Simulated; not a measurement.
# Single-point calculation of HfS₂

HfS₂ (P-3m1, 3 atoms in the cell), computed with DFT, LDA, all-electron LAPW, scalar-relativistic; levels at fixed fractional wave vectors of a strained or displaced cell, no spin polarisation.

The structure derives from a Materials Project entry. It belongs to a series of runs on one base structure; here: film at in-plane strain -0.02. Figures and captions count atoms from 1; the log counts them from 0 in places.

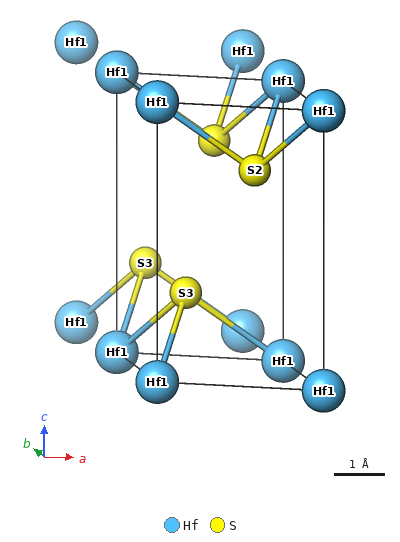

*The input geometry (ball-and-stick view of the cell of the calculation, repeated 1 × 2 × 1, seen slightly off an axis; atoms are numbered from 1 in the order of the input).*

Near neighbours in the crystal (not all of them lie inside the picture): Hf has 6 S at 2.50 Å; S has 3 Hf at 2.50 Å.

The input:
```yaml
crystal:
  lattice:
    - [3.48457008126, 0.0, 0.0]
    - [-1.74228504063, 3.01772621164, 0.0]
    - [0.0, 0.0, 5.71338844275]
  atoms:
    - { symbol: Hf, position: [0.0, 0.0, 0.0] }
    - { symbol: S, position: [0.666666666667, 0.333333333333, 0.741379543182] }
    - { symbol: S, position: [0.333333333333, 0.666666666667, 0.258620456818] }
kpoints:
  mp_grid: { grid: [6, 6, 4] }
scf:
  occupations: { method: fixed }
  convergence: { dr2_threshold: 1.0e-10 }
hamiltonian:
  xc: lda
  pseudopotentials: { kind: all_electron, lapw: { basis_error: 0.0005 } }
output:
  forces: true
  stress: true
  eigenstates:
    kpoints:
      - [0.0, 0.0, 0.0]
      - [0.5, -0.5, 0.5]
      - [0.0, 0.5, 0.5]
      - [0.5, 0.0, -0.5]
      - [0.0, 0.0, -0.5]
      - [-0.5, 0.0, 0.0]
      - [-0.5, 0.5, 0.0]
      - [0.0, -0.5, 0.0]
  eigenvalues: true
```

Launch command:
```bash
dft run input.yaml --threads 1 --pin off --max-ram 3072MiB --backend cpu --events-out ev --progress --plain --runs-dir out
```

What the program printed:
```
LAPW: plane waves up to 8.725 Å⁻¹, error target 5.0e-4 eV per atom; small_component_spin mean_spin; S in spheres of 1.065 Å, 14 of its electrons in bands, Dirac shells []; Hf in spheres of 1.431 Å, 42 of its electrons in bands, Dirac shells [] (how accurate: hamiltonian.pseudopotentials.lapw.basis_error, Limitations)
Engine: dft, aarch64-unknown-linux-gnu
Pseudopotentials: kind: all_electron
Pseudopotential: Hf, LAPW, valence charge 42, lapw/all_electron/scalar/gaussian/Hf, Koelling and Harmon's equation, gaussian nucleus
Pseudopotential: S, LAPW, valence charge 14, lapw/all_electron/scalar/gaussian/S, Koelling and Harmon's equation, gaussian nucleus
Functional definition: SPW92
  exchange = slater_x
  correlation = pw_c
davidson cushion auto → on  (no smearing: the cushion is to keep the highest requested band from converging to the state above it; pin scf.eigensolver.cushion to override)
Crystal: 3 atoms, lattice volume = 60.079 Å³
Basis set: ecut = 290.04348194478337 eV, 687 PW (Γ), exchange–correlation at level 2
Bands: 42, of which v1, the nominal top of the filled ones, is band 35 counted from 1 (34 counted from 0)
Symmetry: 12 space group operations
Space group: P-3m1 (ITA 164), of the structure as read, at distance tolerance 3.9e-5 Å
k-points: 24 of 144
Non-local potential: Hf, projectors of the file, none
Non-local potential: S, projectors of the file, none
Initial density: superposition of atomic densities (chi_scale 0.1, normalization cell, long waves kept (reshape's long-wave potential 0.14 eV rms))
Initial wavefunctions: plane waves of lowest kinetic energy (no species holds an atomic orbital)
Functional: x = slater, c = lda
iter 1 solved again at ethr=2.67e-3 eV; its pass at ethr=1.00e-1 eV (dr2=1.87e0 eV) is discarded
SCF iter   1: F=—  HF=-431671.856923 eV  |F-HF|=—  |Δ(HF+E_count)|=         —  Δρ=4.80e-2  dr2=1.87e0  ethr=2.67e-3  ⟨swp⟩=2.0  Hψ=6501  notcnv=0
preconditioner: auto → Resta (q_TF=auto, 2.799 Å⁻¹)  ε∞=4.0  [insulator: Δε(μ)=1.253 eV  Ē_g=16.660 eV  n_scr=22 (ndim 8)  ℏωp=28.7 eV  f_vac=0.097  ε∞_Penn≈4.0]
SCF iter   2: F=—  HF=-431671.196931 eV  |F-HF|=—  |Δ(HF+E_count)|=   6.60e-1  Δρ=1.96e-2  dr2=3.70e-1  ethr=2.67e-3  ⟨swp⟩=2.1  Hψ=2981  notcnv=0
SCF iter   3: F=—  HF=-431671.114247 eV  |F-HF|=—  |Δ(HF+E_count)|=   8.27e-2  Δρ=1.19e-2  dr2=1.12e-1  ethr=5.29e-4  ⟨swp⟩=3.0  Hψ=3091  notcnv=0
SCF iter   4: F=—  HF=-431671.082603 eV  |F-HF|=—  |Δ(HF+E_count)|=         —  Δρ=3.99e-3  dr2=1.16e-2  ethr=1.59e-4  ⟨swp⟩=2.5  Hψ=3058  notcnv=0
the basis was enlarged: its passes take 369.9 KiB over the memory plan, 1 of 1 planned eigensolver slots
SCF iter   5: F=—  HF=-431671.076027 eV  |F-HF|=—  |Δ(HF+E_count)|=   6.58e-3  Δρ=1.34e-3  dr2=1.22e-3  ethr=1.66e-5  ⟨swp⟩=3.0  Hψ=3106  notcnv=0
iter 6 solved again at ethr=1.34e-7 eV; its pass at ethr=1.75e-6 eV (dr2=9.41e-5 eV) is discarded
SCF iter   6: F=—  HF=-431671.075982 eV  |F-HF|=—  |Δ(HF+E_count)|=   4.53e-5  Δρ=3.93e-4  dr2=9.41e-5  ethr=1.34e-7  ⟨swp⟩=2.0  Hψ=5282  notcnv=0
SCF iter   7: F=—  HF=-431671.076015 eV  |F-HF|=—  |Δ(HF+E_count)|=   3.33e-5  Δρ=7.94e-5  dr2=4.75e-6  ethr=1.34e-7  ⟨swp⟩=3.0  Hψ=3102  notcnv=0
SCF iter   8: F=—  HF=-431671.076017 eV  |F-HF|=—  |Δ(HF+E_count)|=   1.97e-6  Δρ=1.70e-5  dr2=2.39e-7  ethr=6.78e-9  ⟨swp⟩=3.0  Hψ=3170  notcnv=0
SCF iter   9: F=—  HF=-431671.076017 eV  |F-HF|=—  |Δ(HF+E_count)|=   1.03e-7  Δρ=4.11e-6  dr2=1.40e-8  ethr=3.41e-10  ⟨swp⟩=3.1  Hψ=3169  notcnv=0
SCF iter  10: F=—  HF=-431671.076017 eV  |F-HF|=—  |Δ(HF+E_count)|=  6.40e-10  Δρ=1.28e-6  dr2=1.46e-9  ethr=2.00e-11  ⟨swp⟩=3.0  Hψ=3245  notcnv=0
SCF iter  11: F=—  HF=-431671.076017 eV  |F-HF|=—  |Δ(HF+E_count)|=  6.40e-10  Δρ=4.59e-7  dr2=1.82e-10  ethr=1.03e-11 (applied; sched 2.09e-12)  ⟨swp⟩=2.0  Hψ=3049  notcnv=0
SCF iter  12: F=-431671.076017 eV  HF=-431671.076017 eV  |F-HF|=2.91e-10  |Δ(HF+E_count)|=  5.82e-11  Δρ=7.74e-8  dr2=5.51e-12  ethr=1.02e-11 (applied; sched 1.00e-12)  ⟨swp⟩=2.0  Hψ=3048  notcnv=0
SCF 1 converged in 12 iterations: F = -431671.076017 eV  dr2 = 5.51e-12
```

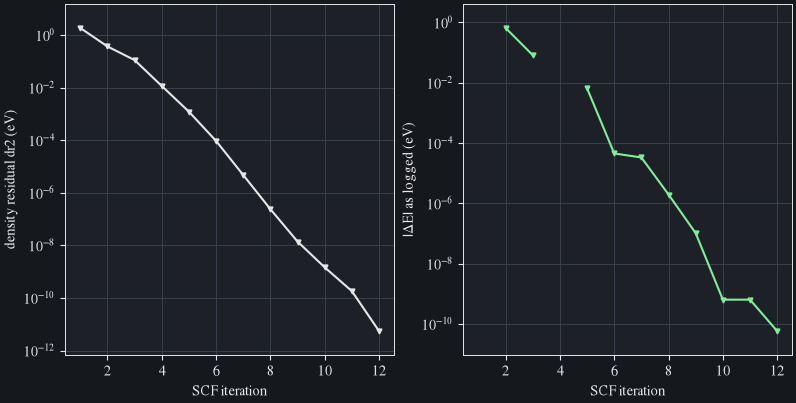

*Convergence of the self-consistent field: density residual dr2 and size of the energy change against the SCF iteration.*

The residual falls at every step.

```
NSCF: frozen V_eff on 8 k-points
SCF converged after 12 iterations
Free energy (F): -431671.076017 eV
Harris-Foulkes:  -431671.076017 eV  (|F-HF|=2.91e-10)
Internal energy: -431671.076017 eV  (E = F + TS)
E sigma→0 (E₀):  -431671.076017 eV
Fermi energy:    11.336838 eV
--- Per-component energies (eV) ---
  E_band       = -6615.541247
  E_kinetic    = 477832.379206
  E_xc         = -9500.031083
  E_electrostatic = -900003.424139  (all electrons and nuclei)
  E_smearing   = -0.000000  (= −TS)
  E_closure    = 0.000000  (closes the sum)
  E_atoms      = -431648.878735  (free atoms, spherical and without spin; not in F)
  Σ components = -431671.076017   (vs F -431671.076017, Δ=0.00e0)
  Basis errors (estimates in eV, not in F): energy 2.1e-4 per atom: plane waves 1.9e-4 (1.1e-4 summed), levels above the bands 0.0e0, relativity 4.7e-9, radial functions 2.1e-5, core shells 2.7e-8; eigenvalues (radial functions only) 1.3e-6; not estimated: angular momenta, meshes, grids; target (lapw.basis_error) 5.0e-4; muffin-tin radii S 1.065 Å, Hf 1.431 Å
--- Forces (eV/Å), atoms counted from 1 ---
  atom   1  Hf     0.00000000     0.00000000     0.00000000
  atom   2  S      0.00000000     0.00000000    -0.00731511
  atom   3  S     -0.00000000    -0.00000000     0.00731511
  max |Σ_I F_I| component: 4.63e-18 eV/Å
--- Stress (GPa, compression-positive) ---
        4.310834       0.000000       0.000000
        0.000000       4.310834      -0.000000
        0.000000      -0.000000       0.061506
  P = ⅓ Tr σ = 2.8944 GPa (28.944 kbar)
--- Band table (eV; the first three rows and the last of 24) ---
  k-point 0: bands = ["-361.2292", "-361.2292", "-361.2222", "-192.3749", "-192.3749", "-189.6211", "-189.6211", "-189.6160", "-189.5954", "-189.5954", "-138.0707", "-138.0707", "-138.0613", "-138.0613", "-138.0613", "-138.0613", "-50.5508", "-19.3100", "-19.1545", "-19.1545", "-2.3713", "-0.8388", "-0.5572", "-0.5416", "-0.5416", "-0.5219", "-0.5219", "-0.5140", "-0.0330", "5.6894", "8.4255", "8.4255", "11.3226", "11.3368", "11.3368", "13.1035", "13.1035", "13.3617", "16.4813", "16.4813", "16.9337", "17.0299"]
  k-point 1: bands = ["-361.2292", "-361.2292", "-361.2222", "-192.3749", "-192.3749", "-189.6211", "-189.6211", "-189.6160", "-189.5954", "-189.5954", "-138.0707", "-138.0707", "-138.0613", "-138.0613", "-138.0613", "-138.0613", "-50.5508", "-19.3103", "-19.1545", "-19.1545", "-2.2104", "-0.9515", "-0.5574", "-0.5417", "-0.5417", "-0.5219", "-0.5219", "-0.5140", "-0.2303", "6.2984", "8.4565", "8.4565", "10.1329", "11.2242", "11.2242", "13.0708", "13.0708", "13.8027", "16.7900", "16.7900", "17.1677", "17.8661"]
  k-point 2: bands = ["-361.2292", "-361.2292", "-361.2222", "-192.3749", "-192.3749", "-189.6211", "-189.6211", "-189.6160", "-189.5954", "-189.5954", "-138.0707", "-138.0707", "-138.0613", "-138.0613", "-138.0613", "-138.0613", "-50.5508", "-19.3106", "-19.1545", "-19.1545", "-1.9694", "-1.1844", "-0.5577", "-0.5417", "-0.5417", "-0.5218", "-0.5218", "-0.5140", "-0.3728", "7.2788", "8.4890", "8.4890", "8.8174", "11.1156", "11.1156", "13.0377", "13.0377", "13.9797", "17.1392", "17.1392", "17.5564", "18.8503"]
  k-point 23: bands = ["-361.2292", "-361.2292", "-361.2222", "-192.3749", "-192.3749", "-189.6211", "-189.6211", "-189.6160", "-189.5954", "-189.5954", "-138.0707", "-138.0707", "-138.0613", "-138.0613", "-138.0613", "-138.0613", "-50.5370", "-19.3663", "-19.3663", "-19.2386", "-0.7595", "-0.7595", "-0.5525", "-0.5382", "-0.5331", "-0.5331", "-0.5200", "-0.2025", "-0.2025", "7.0866", "7.0866", "7.2944", "8.5880", "9.1603", "9.1603", "14.1550", "14.2941", "14.2941", "17.8817", "17.8817", "19.3757", "20.3541"]
```

Summary:

| quantity | value |
| --- | --- |
| outcome | converged |
| space group (tolerance 0.01 Å) | P-3m1 (164) |
| electrons in bands (core shells apart) | 70 |
| free energy | −431671.0760 eV |
| Fermi energy | 11.337 eV |
| gap on the k-point mesh | 0.40 eV |
| pressure | 2.89 GPa |
| largest force (length of the vector) | 0.007 eV/Å |
| hardware | 1 thread of Arm Neoverse V2, 24 GiB of memory available, shared host |
| wall time | 22 s |
| peak memory | 0.36 GiB |

Spin–orbit coupling is left out, which matters for Hf.
